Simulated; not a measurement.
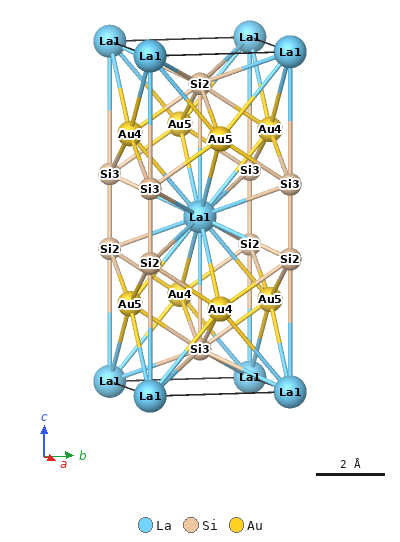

The structure (ball-and-stick view of the cell 2 times as large as that of the calculation, set on its symmetry axes, seen slightly off an axis; atoms are numbered from 1 in the order of the input).

# Two runs on LaAu2Si2

System: LaAu2Si2 (I4/mmm, 5 atoms in the cell).
Method of run A: DFT r2SCAN, scalar-relativistic, plane waves, PAW, no spin polarisation.

The structure derives from an entry of the Crystallography Open Database. Text and figures count atoms from 1; the logs count them from 0 in places.

The input, run A:
```yaml
crystal:
  lattice:
    - [4.337, 0.0, 0.0]
    - [0.0, 4.337, 0.0]
    - [-2.1685, -2.1685, 5.09]
  atoms:
    - { symbol: La, position: [0.0, 0.0, 0.0] }
    - { symbol: Si, position: [0.39, 0.39, 0.78] }
    - { symbol: Si, position: [0.61, 0.61, 0.22] }
    - { symbol: Au, position: [0.25, 0.75, 0.5] }
    - { symbol: Au, position: [0.75, 0.25, 0.5] }
basis:
  ecutwfc: 500
  fft_grid_basis: typed
kpoints:
  mp_grid: { grid: [8, 8, 8] }
hamiltonian:
  xc: r2scan
  pseudopotentials: { kind: paw }
scf:
  occupations: { method: gaussian, width: 0.05 }
output:
  forces: true
  stress: true
  eigenvalues: true
  bader: true
  write_density: true
  volumetric_format: npy
  elf: true
```

Command:
```bash
dft run input.yaml --threads 2 --pin off --max-ram 4096MiB --backend cpu --events-out ev --progress --plain --runs-dir out
```

Hardware: 2 threads of Arm Neoverse N1, 98 GiB of memory available, shared host.

Output, shortened to warnings, some set-up lines, iterations and results (run A):
```
Basis set: ecut = 500 eV, 2427 PW (Γ), exchange–correlation on 128×128×180 points (64 copies of the dense FFT grid, shifted against one another)
Symmetry: 16 space group operations
k-points: 59 of 512
Initial density: superposition of atomic densities (neutral atoms: chi_scale 0, normalization atom), corrected by the library's trained network
[...]
SCF iter   1: F=—  HF=-33873.172661 eV  |F-HF|=—  |Δ(HF+E_count)|=         —  Δρ=1.20e-2  dr2=2.83e-1  dr2_τ=4.26e-2  ethr=1.77e-3  ⟨swp⟩=5.9  Hψ=8452  notcnv=0
SCF iter   2: F=—  HF=-33873.216096 eV  |F-HF|=—  |Δ(HF+E_count)|=   4.34e-2  Δρ=4.96e-3  dr2=6.33e-2  dr2_τ=4.15e-3  ethr=4.97e-4  ⟨swp⟩=3.4  Hψ=3766  notcnv=0  defer=112
SCF iter   3: F=—  HF=-33873.207804 eV  |F-HF|=—  |Δ(HF+E_count)|=   8.29e-3  Δρ=1.92e-3  dr2=7.85e-3  dr2_τ=2.34e-4  ethr=1.11e-4  ⟨swp⟩=3.7  Hψ=3261  notcnv=0  defer=112
SCF iter   4: F=—  HF=-33873.207355 eV  |F-HF|=—  |Δ(HF+E_count)|=   4.50e-4  Δρ=5.26e-4  dr2=5.26e-4  dr2_τ=8.55e-6  ethr=1.38e-5  ⟨swp⟩=3.5  Hψ=3714  notcnv=0  defer=113
SCF iter   5: F=—  HF=-33873.207367 eV  |F-HF|=—  |Δ(HF+E_count)|=   1.25e-5  Δρ=1.57e-4  dr2=3.14e-5  dr2_τ=2.23e-6  ethr=9.23e-7  ⟨swp⟩=2.0  Hψ=3143  notcnv=0  defer=111
SCF iter   6: F=—  HF=-33873.207369 eV  |F-HF|=—  |Δ(HF+E_count)|=   1.66e-6  Δρ=3.55e-5  dr2=1.85e-6  dr2_τ=8.49e-8  ethr=5.52e-8  ⟨swp⟩=2.0  Hψ=3212  notcnv=0  defer=111
SCF iter   7: F=—  HF=-33873.207369 eV  |F-HF|=—  |Δ(HF+E_count)|=   5.31e-7  Δρ=1.15e-5  dr2=2.57e-7  dr2_τ=3.66e-9  ethr=3.24e-9  ⟨swp⟩=2.0  Hψ=3119  notcnv=0  defer=111
SCF iter   8: F=-33873.207369 eV  HF=-33873.207369 eV  |F-HF|=7.44e-9  |Δ(HF+E_count)|=   5.37e-8  Δρ=3.33e-6  dr2=2.33e-8  dr2_τ=1.13e-9  ethr=1.75e-10  ⟨swp⟩=11.2  Hψ=9826  …
SCF 1 converged in 8 iterations: F = -33873.207369 eV  dr2 = 2.33e-8
SCF converged after 8 iterations
Free energy (F): -33873.207369 eV
Harris-Foulkes:  -33873.207369 eV  (|F-HF|=7.44e-9)
Internal energy: -33873.203878 eV  (E = F + TS)
E sigma→0 (E₀):  -33873.205624 eV
Entropy (-TS):   -0.003491 eV (-0.698 meV/atom)
Fermi energy:    15.246416 eV
--- Per-component energies (eV) ---
  E_band       = -633.620414
  E_kinetic    = 1486.182938
  E_local      = -5708.331610  (includes V_loc(G=0)·N_el)
  E_nonlocal   = 288.880593
  E_hartree    = 2469.985064
  E_xc         = -675.754889
  E_vxc        = -881.302027  (∫ρ·V_xc dr)
  E_paw        = -25936.011839  (= ΣΔE_a)
  E_vpaw       = -814.183593  (= ΣTr[D̂ρ^β])
  E_aug_tail   = 0.001610  (compensation charges beyond the density's cutoff)
  E_vtau       = 55.170685  (kinetic-family band-sum trace: ∫τ·v_τ [+ j·A + Jᵃ·Aᵃ] dr)
  E_ewald      = -5797.718744
  E_core_change = -0.437001  (= ΣΔE_core)
  E_smearing   = -0.003491  (= −TS)
  E_closure    = 0.000000  (closes the sum)
  Σ components = -33873.207369   (vs F -33873.207369, Δ=0.00e0)
--- Forces (eV/Å), atoms counted from 1 ---
  atom   1  La    -0.00000000     0.00000000     0.00000000
  atom   2  Si     0.00000000     0.00000000    -1.19412813
  atom   3  Si     0.00000000     0.00000000     1.19412813
  atom   4  Au     0.00000000     0.00000000     0.00000000
  atom   5  Au     0.00000000     0.00000000     0.00000000
  max |Σ_I F_I| component: 6.94e-18 eV/Å
--- Stress (GPa, compression-positive) ---
        1.801232       0.000000       0.000000
        0.000000       1.801232       0.000000
        0.000000       0.000000       4.651391
  P = ⅓ Tr σ = 2.7513 GPa (27.513 kbar)
--- Bader charges: 5 sites ---
  site symbol  charge [e]  shift [e]
     0     La      1.5896     0.0000
     1     Si      0.0383     0.0004
     2     Si      0.0384     0.0004
     3     Au     -0.8332     0.0004
     4     Au     -0.8332     0.0004
  estimated error of the sums over rays = 7.2e-4 e
```

The input of run B differs as follows (lines with − go, lines with + come):
```diff
-    - { symbol: La, position: [0.0, 0.0, 0.0] }
+    - { symbol: La, position: [-0.0046710213, 0.0231042731, 0.0082748548] }
-  elf: true
```

Predict how the results change.

With the same functional and potentials, run B lies 6.0 meV per atom higher. The pressure goes from 2.75 to 2.93 GPa. The largest force goes from 1.194 to 1.253 eV/Å. The number of SCF iterations is the same. The irreducible k-points go from 59 to 260. On the same kind of shared host run B took about 3.4 times as long.

Output, shortened to warnings, some set-up lines, iterations and results (run B):
```
Basis set: ecut = 500 eV, 2427 PW (Γ), exchange–correlation on 128×128×180 points (64 copies of the dense FFT grid, shifted against one another)
Symmetry: 1 space group operations
k-points: 260 of 512 (time reversal used)
Initial density: superposition of atomic densities (neutral atoms: chi_scale 0, normalization atom), corrected by the library's trained network
[...]
SCF iter   1: F=—  HF=-33873.141869 eV  |F-HF|=—  |Δ(HF+E_count)|=         —  Δρ=1.19e-2  dr2=2.81e-1  dr2_τ=4.27e-2  ethr=1.77e-3  ⟨swp⟩=6.0  Hψ=37508  notcnv=0
SCF iter   2: F=—  HF=-33873.185912 eV  |F-HF|=—  |Δ(HF+E_count)|=   4.40e-2  Δρ=4.94e-3  dr2=6.19e-2  dr2_τ=4.14e-3  ethr=4.92e-4  ⟨swp⟩=3.6  Hψ=17131  notcnv=0  defer=500
SCF iter   3: F=—  HF=-33873.177885 eV  |F-HF|=—  |Δ(HF+E_count)|=   8.03e-3  Δρ=1.91e-3  dr2=7.63e-3  dr2_τ=2.29e-4  ethr=1.09e-4  ⟨swp⟩=4.1  Hψ=14716  notcnv=0  defer=500
SCF iter   4: F=—  HF=-33873.177454 eV  |F-HF|=—  |Δ(HF+E_count)|=   4.31e-4  Δρ=5.23e-4  dr2=5.17e-4  dr2_τ=8.42e-6  ethr=1.34e-5  ⟨swp⟩=3.5  Hψ=16248  notcnv=0  defer=504
SCF iter   5: F=—  HF=-33873.177462 eV  |F-HF|=—  |Δ(HF+E_count)|=   7.89e-6  Δρ=1.56e-4  dr2=3.08e-5  dr2_τ=2.22e-6  ethr=9.07e-7  ⟨swp⟩=2.0  Hψ=13851  notcnv=0  defer=502
SCF iter   6: F=—  HF=-33873.177468 eV  |F-HF|=—  |Δ(HF+E_count)|=   5.88e-6  Δρ=3.52e-5  dr2=1.78e-6  dr2_τ=8.34e-8  ethr=5.41e-8  ⟨swp⟩=2.0  Hψ=14122  notcnv=0  defer=502
SCF iter   7: F=—  HF=-33873.177469 eV  |F-HF|=—  |Δ(HF+E_count)|=   5.42e-7  Δρ=1.13e-5  dr2=2.50e-7  dr2_τ=3.68e-9  ethr=3.12e-9  ⟨swp⟩=2.0  Hψ=13766  notcnv=0  defer=502
SCF iter   8: F=-33873.177469 eV  HF=-33873.177469 eV  |F-HF|=7.41e-9  |Δ(HF+E_count)|=   5.32e-8  Δρ=3.27e-6  dr2=2.23e-8  dr2_τ=1.03e-9  ethr=1.75e-10  ⟨swp⟩=11.4  Hψ=43429 …
SCF 1 converged in 8 iterations: F = -33873.177469 eV  dr2 = 2.23e-8
SCF converged after 8 iterations
Free energy (F): -33873.177469 eV
Harris-Foulkes:  -33873.177469 eV  (|F-HF|=7.41e-9)
Internal energy: -33873.173992 eV  (E = F + TS)
E sigma→0 (E₀):  -33873.175730 eV
Entropy (-TS):   -0.003476 eV (-0.695 meV/atom)
Fermi energy:    15.239222 eV
--- Per-component energies (eV) ---
  E_band       = -633.761386
  E_kinetic    = 1486.337311
  E_local      = -5710.688345  (includes V_loc(G=0)·N_el)
  E_nonlocal   = 288.897255
  E_hartree    = 2471.044999
  E_xc         = -675.803660
  E_vxc        = -881.376681  (∫ρ·V_xc dr)
  E_paw        = -25936.018949  (= ΣΔE_a)
  E_vpaw       = -814.190290  (= ΣTr[D̂ρ^β])
  E_aug_tail   = 0.001572  (compensation charges beyond the density's cutoff)
  E_vtau       = 55.176846  (kinetic-family band-sum trace: ∫τ·v_τ [+ j·A + Jᵃ·Aᵃ] dr)
  E_ewald      = -5796.507173
  E_core_change = -0.437001  (= ΣΔE_core)
  E_smearing   = -0.003476  (= −TS)
  E_closure    = 0.000000  (closes the sum)
  Σ components = -33873.177469   (vs F -33873.177469, Δ=0.00e0)
--- Forces (eV/Å), atoms counted from 1 ---
  atom   1  La     0.22610631    -0.48233432    -0.27493182
  atom   2  Si    -0.07637188     0.16167654    -1.16140098
  atom   3  Si    -0.08758331     0.18557598     1.23590950
  atom   4  Au    -0.02517145     0.08046694     0.10983586
  atom   5  Au    -0.03698011     0.05461744     0.09060388
  max |Σ_I F_I| component: 1.65e-5 eV/Å
--- Stress (GPa, compression-positive) ---
        1.975228      -0.100010      -0.054925
       -0.100010       1.961973       0.117324
       -0.054925       0.117324       4.839157
  P = ⅓ Tr σ = 2.9255 GPa (29.255 kbar)
--- Bader charges: 5 sites ---
  site symbol  charge [e]  shift [e]
     0     La      1.5873     0.0000
     1     Si      0.0472     0.0044
     2     Si      0.0300     0.0036
     3     Au     -0.8322     0.0004
     4     Au     -0.8323     0.0004
  estimated error of the sums over rays = 7.4e-4 e
```

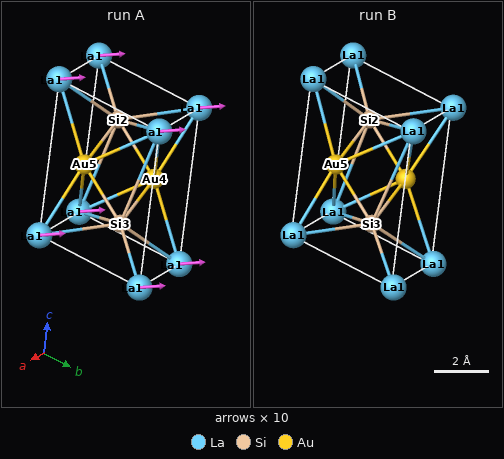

The two input geometries at one scale (ball-and-stick view of the cell of the calculation, seen slightly off an axis). The pink arrows on the first give the shifts of the atoms relative to the cell, magnified 10 times. La1 moves most: 0.100 Å. Si and Au stay in place. The cell doesn't change. Among the contacts that change: La1–Si2 3.265 → 3.359 Å, La1–Si3 3.265 → 3.170 Å, La1–Au5 3.344 → 3.429 Å, La1–Au4 3.344 → 3.259 Å.

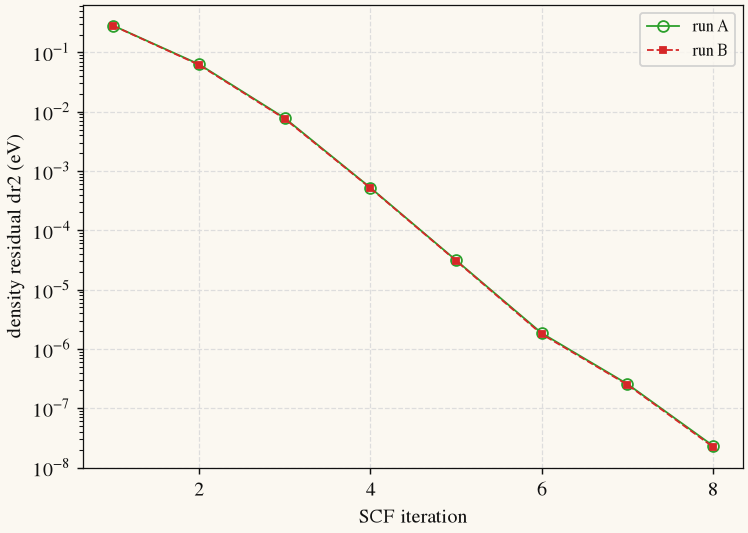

Convergence of the two runs: density residual dr2 against the SCF iteration. Run A takes 8 iterations in all, and run B takes 8.

The two runs side by side:

```tsv
quantity	run A	run B
outcome	converged	converged
free energy per atom (eV)	−6774.6415	−6774.6355
energy per atom, smearing taken to zero (eV)	−6774.6411	−6774.6351
gap on the mesh (eV)	0.00	0.00
pressure (GPa)	2.75	2.93
largest force (eV/Å)	1.194	1.253
SCF iterations	8	8
irreducible k-points	59	260
plane waves at Γ	2427	2427
wall time (shared host)	63 s	3.6 min
```

For both runs: Spin–orbit coupling is left out, which matters for Au.
